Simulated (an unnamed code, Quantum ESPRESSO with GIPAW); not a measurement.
# 39K: structure against shift in 14 solids

All values are calculated: GIPAW with PBEsol, plane-wave PAW files from pslibrary 1.0.0 recipes, without spin-orbit coupling and without the macroscopic shape term, which differs by a few ppm between crystals (Quantum ESPRESSO with GIPAW, a patched development version); field gradients by the unnamed code, PAW set soft_2.

Some cells are computed entries of the Materials Project and may be hypothetical forms.

One K site from each crystal (a cation's neighbours lie within 1.2 to 1.3 times its shortest bond, with room for larger anions, an anion's are the cations that count it, and covalent partners count by their radii):

```csv
crystal,space group,surroundings,neighbours,mean bond (Å),σ_iso (ppm),span (ppm),|C_Q| (MHz)
KAsF6,R-3,KF12,12,2.903,1241.6,5.9,0.86
KNbF6,P4_2/mcm,KF8,8,2.803,1238.5,12.5,0.91
KNbF6,P-4c2,KF8,8,2.802,1237.6,12.0,0.83
KBF4,Pnma,KF12,12,2.935,1228.6,13.5,0.97
K2TiF6,P-3m1,KF12,12,2.895,1226.0,0.9,0.12
K2SbF5,Cmcm,KF12,12,2.993,1211.2,4.4,0.35
KCaF3,P2_1/m,KF9,9,2.975,1210.0,17.3,1.41
KH2PO4,C222_1,KO10,10,3.041,1207.1,33.7,1.52
K3YV2O8,P-3m1,KO10,10,2.996,1179.4,50.0,0.67
KF,Pm-3m,KF8,8,2.822,1178.8,0.0,0.00
KRb2ScF6,P2_1/c,KF6,6,2.576,1176.1,7.4,0.49
KRb2InF6,I4/m,KF6,6,2.545,1168.6,16.2,1.52
```

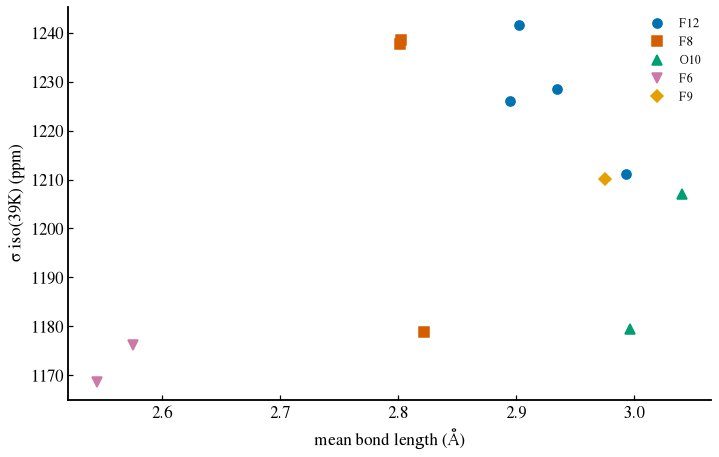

σ_iso against mean bond length, by kind of first shell.

Ranges by kind of site: F12: 1211.2 to 1241.6 ppm (4 sites); F8: 1178.8 to 1238.5 ppm (3 sites); O10: 1179.4 to 1207.1 ppm (2 sites); F6: 1168.6 to 1176.1 ppm (2 sites).

Among the sites bound to F alone, mean σ_iso rises by 54 ppm as the coordination number goes from 6 to 12.

Q: What do these two sites give?

```csv
crystal,space group,surroundings,neighbours,mean bond (Å)
KHF2,I4/mcm,KF8,8,2.766
K2LiAlF6,Fm-3m,KF12,12,2.776
```

Calculated:

```csv
crystal,space group,surroundings,neighbours,mean bond (Å),σ_iso (ppm),span (ppm),|C_Q| (MHz)
KHF2,I4/mcm,KF8,8,2.766,1197.3,16.2,0.12
K2LiAlF6,Fm-3m,KF12,12,2.776,1173.1,0.0,0.00
```

KHF2 (I4/mcm) lies inside the range of the 3 listed sites of the same kind. K2LiAlF6 (Fm-3m) lies 38 ppm outside the range of the 4 listed sites of the same kind.

Wall times in the study that this comes from, which may hold more runs than are used here (PBEsol), on shared hosts:

| program | run | formula | atoms | k-mesh | cutoff | hardware | runs | wall time |
| --- | --- | --- | --- | --- | --- | --- | --- | --- |
| unnamed code | SCF and fields at the nuclei | K2SbF5 | 16 | 3×3×3 | 420 eV | 8 threads of Arm Neoverse V2 | 1 | 1.1 s |
| unnamed code | SCF and fields at the nuclei | various | 8 to 24 | 2×3×3 to 4×4×4 | 420 eV | 4 threads of Arm Neoverse V1 | 5 | 1.1 to 8.1 s each |
| unnamed code | SCF and fields at the nuclei | various | 2 to 16 | 3×3×4 to 5×5×5 | 420 eV | 4 threads of Arm Neoverse V2 | 5 | 0.67 to 3.4 s each |
| unnamed code | SCF and fields at the nuclei | KRb2ScF6 | 20 | 4×3×2 | 420 eV | 8 threads of Arm Neoverse V1 | 1 | 3.3 s |
| unnamed code | SCF and fields at the nuclei | KNbF6 | 16 | 3×3×2 | 420 eV | 4 threads of Intel Xeon Platinum 8488C (Sapphire Rapids) | 1 | 4 s |
| unnamed code | SCF and fields at the nuclei | KHF2 | 8 | 4×4×4 | 420 eV | 4 threads of Arm Neoverse N1 | 1 | 2.1 s |

Each time is that of one step. Some steps read the files of earlier runs, which need not all be listed here.

[Logs are printed without paths, hosts, clocks, repeated set-up lines and the standing remarks that a program may print on its own settings, such as how far it seeks lower states.]

[Hosts, paths, dates, database ids (printed as entryN), source tags and the programs' standing remarks are cut or masked in the printed files.]

[This study's Quantum ESPRESSO runs used a patched development version (8.0dev).]
